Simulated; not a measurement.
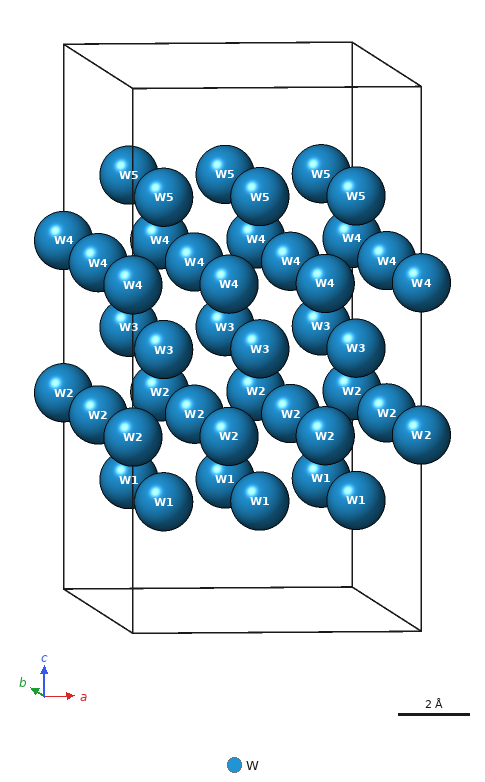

Fig. 1: The structure (spheres-only view of the 3 × 2 repeat of the cell, with the vacuum cut short, seen slightly off an axis; atoms are numbered from 1 in the order of the input).

## Single-point calculation of W

W (slab, 5 atoms in the cell), computed with DFT, LDA, plane waves, PAW, no spin polarisation.

The structure derives from a Materials Project entry. Figures and captions count atoms from 1; the log counts them from 0 in places.

The input
```yaml
crystal:
  lattice:
    - [2.7157516194, 0.0, 0.0]
    - [-0.9052505398, 2.5604351815, 0.0]
    - [0.0, 0.0, 23.8696076476]
  atoms:
    - { symbol: W, position: [0.5, 0.5, 0.3142070917] }
    - { symbol: W, position: [0.0, 0.0, 0.4071035459] }
    - { symbol: W, position: [0.5, 0.5, 0.5] }
    - { symbol: W, position: [0.0, 0.0, 0.5928964541] }
    - { symbol: W, position: [0.5, 0.5, 0.6857929083] }
basis:
  ecutwfc: 420
  xc_grid: 2
kpoints:
  mp_grid: { grid: [13, 13, 1] }
hamiltonian:
  xc: lda
scf:
  occupations: { method: gaussian, width: 0.1 }
output:
  forces: true
  eigenvalues: true
  stress: true
efield:
  axis: 3
  dipole_correction: true
  ramp_width: 0.04
```

Hardware: 4 threads of Intel Xeon (Granite Rapids), 192 GiB of memory available, shared host.

Launched with:
```bash
dft run input.yaml --threads 4 --pin off --max-ram 8192MiB --backend cpu --events-out ev --progress --plain --runs-dir out
```

What the program printed
```
Engine: dft, x86_64-unknown-linux-gnu
Pseudopotentials: kind: paw
Pseudopotential: W, paw, valence charge 14, recommended cutoff 420 eV (normal), W.paw
Functional definition: SPW92
  exchange = slater_x
  correlation = pw_c
Crystal: 5 atoms, lattice volume = 165.977 Å³
Basis set: ecut = 420 eV, 3297 PW (Γ), exchange–correlation on 40×40×320 points (8 copies of the dense FFT grid, shifted against one another)
Bands: 42, of which v1, the nominal top of the filled ones, is band 35 counted from 1 (34 counted from 0)
Symmetry: 4 space group operations
k-points: 49 of 169
Non-local potential: W, projectors of the file, l = 0: 3, l = 1: 2, l = 2: 2, l = 3: 1
PAW form: soft (Blöchl's): semilocal exchange-correlation on the pseudo side does not see the compensation charge
PAW frozen core: W, regenerated for the run's functional, and the local potential with it (the file was generated under x = pbe(κ = 0.804, μ = 0.2195149727645171), c = pbe(β = 0.06672455060314922))
PAW one-centre angular grid: W, 590 points (default); XC on 64 Gauss nodes
Initial density: superposition of atomic densities (neutral atoms: chi_scale 0, normalization atom), corrected by the library's trained network
Initial wavefunctions: pseudopotential atomic-orbital guess
Functional: x = slater, c = lda
SCF iter   1: F=—  HF=-50646.052895 eV  |F-HF|=—  |Δ(HF+E_count)|=         —  Δρ=7.75e-3  dr2=1.09e0  ethr=1.77e-3  p=0.000 e·Å  D=1.68e-13 V/Å  ΔV_dip=-0.00 eV  dr2_dipole=2.70e-8  V_vac-E_F(+/−)=5.33/5.33 eV  ⟨swp⟩=8.4  Hψ=9950  notcnv=0
efield: sawtooth ramp at fractional position 0.9800 (placed from the atoms, in the widest stretch of the axis that holds none; the zero of the levels goes with the place), width 0.0400; the density the first Hamiltonian is built on has a dipole p = 0.000 e·Å; the dipole correction subtracts the counter field D = 1.68e-13 V/Å, which shifts the + side's vacuum level by -0.00 eV against the − side's; the planar-averaged density in the ramp window peaks in size at 4.6e-5 e/Å³
preconditioner: auto → LDOS  [metal: Δε(μ)=0.038 eV  Ē_g=4.824 eV  σ=0.100 eV  W_gap=0.21  n_scr=16 (ndim 8)  ℏωp=15.8 eV  f_vac=0.465  D(μ)=4.05/eV (n_scr^D=14)  β→1.0]
SCF iter   2: F=—  HF=-50646.013404 eV  |F-HF|=—  |Δ(HF+E_count)|=   3.95e-2  Δρ=2.33e-3  dr2=1.97e-2  ethr=1.56e-3  p=0.000 e·Å  D=5.30e-7 V/Å  ΔV_dip=-0.00 eV  dr2_dipole=3.62e-8  V_vac-E_F(+/−)=5.17/5.17 eV  ⟨swp⟩=1.6  Hψ=2494  notcnv=0  defer=24
SCF iter   3: F=—  HF=-50646.011670 eV  |F-HF|=—  |Δ(HF+E_count)|=   1.73e-3  Δρ=7.94e-4  dr2=2.99e-3  ethr=2.81e-5  p=0.000 e·Å  D=3.13e-7 V/Å  ΔV_dip=-0.00 eV  dr2_dipole=3.35e-9  V_vac-E_F(+/−)=5.17/5.17 eV  ⟨swp⟩=2.6  Hψ=2867  notcnv=0  defer=57
SCF iter   4: F=—  HF=-50646.011389 eV  |F-HF|=—  |Δ(HF+E_count)|=   2.81e-4  Δρ=2.11e-4  dr2=1.62e-4  ethr=4.27e-6  p=-0.000 e·Å  D=-6.32e-7 V/Å  ΔV_dip=0.00 eV  dr2_dipole=1.13e-9  V_vac-E_F(+/−)=5.17/5.17 eV  ⟨swp⟩=2.5  Hψ=2807  notcnv=0  defer=57
SCF iter   5: F=—  HF=-50646.011384 eV  |F-HF|=—  |Δ(HF+E_count)|=   4.80e-6  Δρ=5.17e-5  dr2=3.40e-6  ethr=2.31e-7  p=-0.000 e·Å  D=-1.08e-6 V/Å  ΔV_dip=0.00 eV  dr2_dipole=2.41e-10  V_vac-E_F(+/−)=5.16/5.16 eV  ⟨swp⟩=3.0  Hψ=3444  notcnv=0  defer=57
SCF iter   6: F=—  HF=-50646.011379 eV  |F-HF|=—  |Δ(HF+E_count)|=   4.95e-6  Δρ=1.62e-5  dr2=1.01e-6  ethr=4.86e-9  p=-0.000 e·Å  D=-3.24e-7 V/Å  ΔV_dip=0.00 eV  dr2_dipole=1.79e-12  V_vac-E_F(+/−)=5.16/5.16 eV  ⟨swp⟩=3.4  Hψ=4296  notcnv=0  defer=34
SCF iter   7: F=-50646.011380 eV  HF=-50646.011380 eV  |F-HF|=2.32e-8  |Δ(HF+E_count)|=   2.99e-7  Δρ=4.66e-6  dr2=8.35e-8  ethr=1.43e-10  p=-0.000 e·Å  D=-1.81e-7 V/Å  ΔV_dip=0.00 eV  dr2_dipole=1.79e-14  V_vac-E_F(+/−)=5.16/5.16 eV  ⟨swp⟩=12.2  Hψ=11607  notcnv=0
SCF 1 converged in 7 iterations: F = -50646.011380 eV  dr2 = 8.35e-8
  greatest PAW one-centre occupation: 1.000 electrons in one spin orbital (limit 2), on the W atom at site 0 (counted from 0), in its partial waves of l = 0
SCF converged after 7 iterations
Free energy (F): -50646.011380 eV
Harris-Foulkes:  -50646.011380 eV  (|F-HF|=2.32e-8)
Internal energy: -50645.994570 eV  (E = F + TS)
E sigma→0 (E₀):  -50646.002975 eV
Entropy (-TS):   -0.016809 eV (-3.362 meV/atom)
Fermi energy:    8.007434 eV
Dipole field:    D = 0.000000 V/Å  (p = 0.000000 e·Å, saw-weighted, corrected)
Work function:   Φ+ = 5.1639 eV   Φ− = 5.1639 eV
Levels:          The Fermi level and band energies are counted from a zero that moves with the ramp; work functions are not
--- Per-component energies (eV) ---
  E_band       = -1422.037315
  E_kinetic    = 2249.218735
  E_local      = -77171.391357  (includes V_loc(G=0)·N_el)
  E_nonlocal   = 34.562932
  E_hartree    = 37653.638689
  E_xc         = -1322.076012
  E_vxc        = -1190.699940  (∫ρ·V_xc dr)
  E_paw        = -41548.469678  (= ΣΔE_a)
  E_vpaw       = -650.984371  (= ΣTr[D̂ρ^β])
  E_aug_tail   = -0.000317  (compensation charges beyond the density's cutoff)
  E_efield     = 0.000000  (sawtooth field / dipole correction)
  E_vefield    = 0.000000  (∫n·V_field dr)
  E_ewald      = 29457.106673
  E_core_change = 1.415765  (= ΣΔE_core)
  E_smearing   = -0.016809  (= −TS)
  E_closure    = -0.000000  (closes the sum)
  Σ components = -50646.011380   (vs F -50646.011380, Δ=0.00e0)
--- Forces (eV/Å), atoms counted from 1 ---
  atom   1  W      0.00000000     0.00000000     0.66058539
  atom   2  W      0.00000000     0.00000000    -0.64202018
  atom   3  W      0.00000000     0.00000000    -0.00000493
  atom   4  W      0.00000000     0.00000000     0.64202811
  atom   5  W      0.00000000     0.00000000    -0.66058922
  max |Σ_I F_I| component: 8.29e-7 eV/Å
--- Stress (GPa, compression-positive) ---
       -5.562088      -0.586542       0.000000
       -0.586542      -5.976836       0.000000
        0.000000       0.000000      -2.907812
  P = ⅓ Tr σ = -4.8156 GPa (-48.156 kbar)
--- Band table (eV; the first three rows and the last of 49) ---
  k-point 0: bands = ["-66.1274", "-66.0946", "-66.0088", "-65.8944", "-65.8935", "-30.9741", "-30.7028", "-30.3308", "-30.0932", "-29.9902", "-29.9796", "-29.7792", "-29.7426", "-29.7192", "-29.7189", "-29.6763", "-29.5936", "-29.5819", "-29.4219", "-29.4219", "-1.3944", "-0.2776", "1.0275", "1.6810", "1.7656", "4.3768", "4.8816", "5.5918", "6.2044", "6.2120", "6.4885", "6.5302", "6.6562", "6.6744", "7.0434", "7.8616", "8.2055", "8.6983", "9.5945", "9.7508", "9.9291", "9.9623"]
  k-point 1: bands = ["-66.1214", "-66.0898", "-66.0055", "-65.8905", "-65.8898", "-30.9529", "-30.6967", "-30.3519", "-30.1146", "-30.0271", "-29.9822", "-29.7829", "-29.7726", "-29.7501", "-29.7482", "-29.7059", "-29.6155", "-29.6097", "-29.4518", "-29.4517", "-1.1784", "-0.0749", "1.2339", "1.8991", "1.9892", "4.4299", "4.9165", "5.6133", "6.0160", "6.2098", "6.2848", "6.4778", "6.4893", "6.7972", "7.2339", "7.6003", "8.2899", "8.4247", "9.4183", "9.5515", "9.8909", "9.9503"]
  k-point 2: bands = ["-66.1045", "-66.0765", "-65.9967", "-65.8798", "-65.8792", "-30.8932", "-30.6872", "-30.4243", "-30.2003", "-30.1292", "-30.0043", "-29.8719", "-29.8674", "-29.8049", "-29.8015", "-29.7416", "-29.7087", "-29.6735", "-29.4952", "-29.4938", "-0.5726", "0.4694", "1.7592", "2.4810", "2.5702", "4.5467", "4.9659", "5.5797", "5.6834", "5.7895", "6.1118", "6.2501", "6.2520", "6.9480", "7.3090", "7.4951", "7.8676", "8.9295", "9.2792", "9.3725", "9.7005", "9.8156"]
  k-point 48: bands = ["-65.9814", "-65.9595", "-65.8874", "-65.7688", "-65.7685", "-31.0498", "-30.9391", "-30.7598", "-30.6103", "-30.5847", "-30.5488", "-30.5478", "-30.4789", "-30.3833", "-30.2562", "-30.1181", "-30.0645", "-30.0470", "-29.8861", "-29.7209", "1.8482", "2.1751", "2.2547", "2.5691", "3.1576", "3.2080", "3.4674", "4.6427", "4.6796", "5.8959", "6.4068", "7.7228", "8.4392", "8.4768", "8.9683", "9.5040", "9.9197", "9.9812", "10.0126", "11.9223", "12.1486", "12.8255"]
```

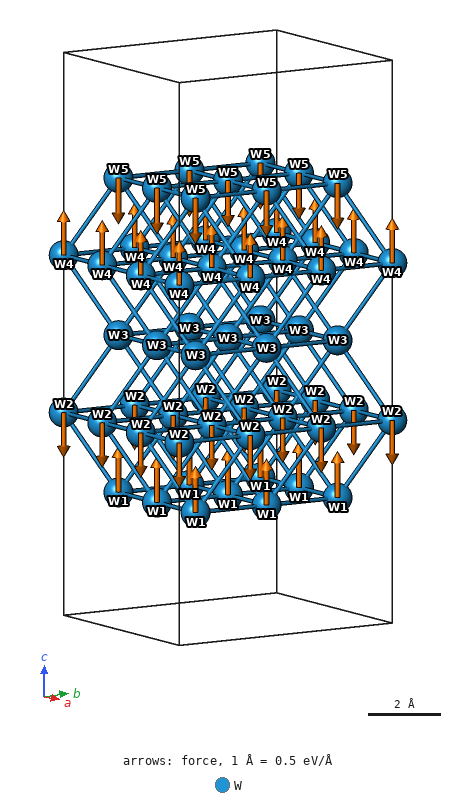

Fig. 2: Forces on the atoms as orange arrows (ball-and-stick view of the 3 × 3 repeat of the cell, with the vacuum cut short, seen slightly off an axis; atoms are numbered from 1 in the order of the input). The largest act on W1, W5 (0.66 eV/Å); W2, W4 (0.64 eV/Å). The geometry is not a stationary point of this energy.

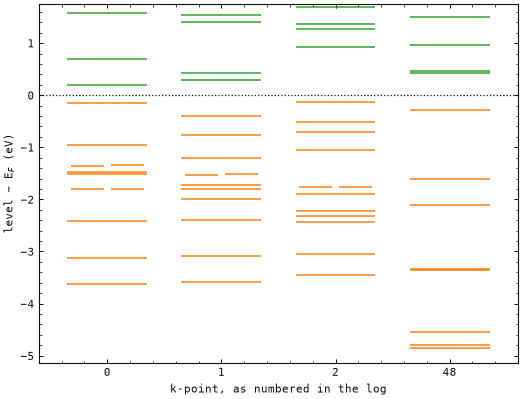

Fig. 3: Kohn–Sham levels near the Fermi level (dotted) at the few k-points that the log prints; levels within 0.02 eV of each other stand side by side. The system is metallic on the full mesh.

Key numbers

| quantity | value |
| --- | --- |
| outcome | converged |
| electrons treated | 70 |
| free energy | −50646.0114 eV |
| Fermi energy | 8.007 eV |
| gap on the k-point mesh | none (metallic) |
| largest force (length of the vector) | 0.661 eV/Å |
| wall time | 3.9 s (CPU time 14 s) |
| peak memory | 0.6 GiB |

Settings chosen away from the usual ones: basis.xc_grid set to 2. Spin–orbit coupling is left out, which matters for W.
